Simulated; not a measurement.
Run report: CH7NOSi, single-point calculation

CH7NOSi, SMILES C=O.[SiH3]N, computed with RKS r2SCAN-D4/def2-TZVPPD.

The geometry: rigid move from PBE0-D4/def2-TZVP.

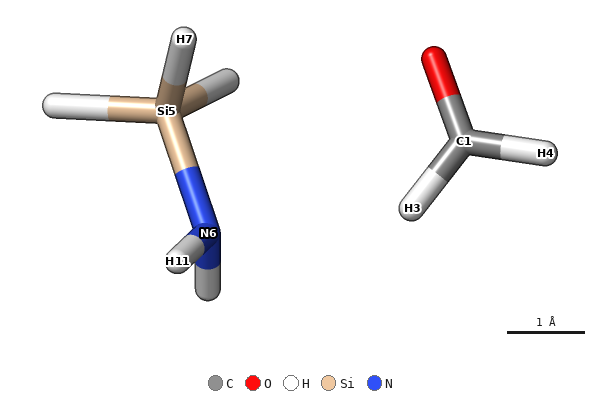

Figure 1. The structure as given in the input (stick view, seen at a tilt; atoms are numbered from 1 in the order of the input). Bond lengths as drawn: C–H 1.11 Å, C–O 1.20 Å, H–N 1.01 Å, H–Si 1.48 to 1.50 Å and N–Si 1.74 Å.

## Input
```yaml
crystal:
  periodic: [false, false, false]
  atoms:
    - {symbol: C, position_ang: [0.155749, -0.152671, -2.338711]}
    - {symbol: O, position_ang: [-0.107745, 0.974744, -2.031288]}
    - {symbol: H, position_ang: [0.280614, -0.942331, -1.574099]}
    - {symbol: H, position_ang: [0.284341, -0.447151, -3.400787]}
    - {symbol: Si, position_ang: [-0.221371, 0.741732, 1.561468]}
    - {symbol: N, position_ang: [0.106453, -0.912993, 1.154948]}
    - {symbol: H, position_ang: [0.896883, 1.569001, 1.049102]}
    - {symbol: H, position_ang: [-1.515301, 1.115081, 0.942557]}
    - {symbol: H, position_ang: [-0.334035, 1.002287, 3.029956]}
    - {symbol: H, position_ang: [-0.619955, -1.585266, 1.354257]}
    - {symbol: H, position_ang: [0.995786, -1.289787, 1.449032]}
basis:
  gaussian: {orbitals: "def2-TZVPPD.json"}
hamiltonian: {xc: r2scan, dispersion: d4}
```

Run as:
```bash
dft run in.yaml --threads 4 --pin off --events-out ev --progress --plain --max-ram 9574MiB
```

## Output
```
Functional definition: r2SCAN
  name "r2SCAN"
  cite "Furness, Kaplan, Ning, Perdew & Sun, J. Phys. Chem. Lett. 11, 8208 (2020) doi:10.1021/acs.jpclett.0c02405"
  cite "Furness, Kaplan, Ning, Perdew & Sun, J. Phys. Chem. Lett. 11, 9248 (2020) doi:10.1021/acs.jpclett.0c03077"
  parent r2scan
  parameter k0 = 0.174
  parameter k1 = 0.065
  parameter a1 = 4.9479
  exchange = r2scan_x(k0 = k0, k1 = k1, a1 = a1)
  correlation = r2scan_c
1255 factors; their error is unknown
mean field evaluation 1: about -12553.8311 eV, gradient 7.5e1 eV
mean field evaluation 2: about -12527.4004 eV, gradient 1.3e2 eV
mean field evaluation 4: about -12563.8598 eV, gradient 1.6e1 eV
mean field evaluation 8: about -12564.3392 eV, gradient 2.0e-1 eV
mean field evaluation 16: about -12564.3066 eV, gradient 2.0e-4 eV
mean field -12564.30658974 eV, -461.7297507802 hartree, gradient 6.3e-5 eV, S^2 0.000000; 0 other end points of the search recorded, 0 dependent functions left out
reference -12564.30660760 eV, -461.7297514364 hartree; 21, 21 occupied and 260, 260 virtual orbitals, 1255 factors
Total energy: -12564.34971256 eV, -461.7313355145 hartree
```

## Key numbers

| quantity | value |
| --- | --- |
| outcome | converged |
| total energy | −12564.3497 eV |
| mean-field energy | −12564.3066 eV |
| dispersion energy | −0.0431 eV |
| SCF solution under orbital rotations | stable |
| hardware | 4 threads of Arm Neoverse V1, 23 GiB of memory available, shared host |
| wall time | 3.9 s (CPU time 14 s) |
| peak memory | 0.54 GiB |
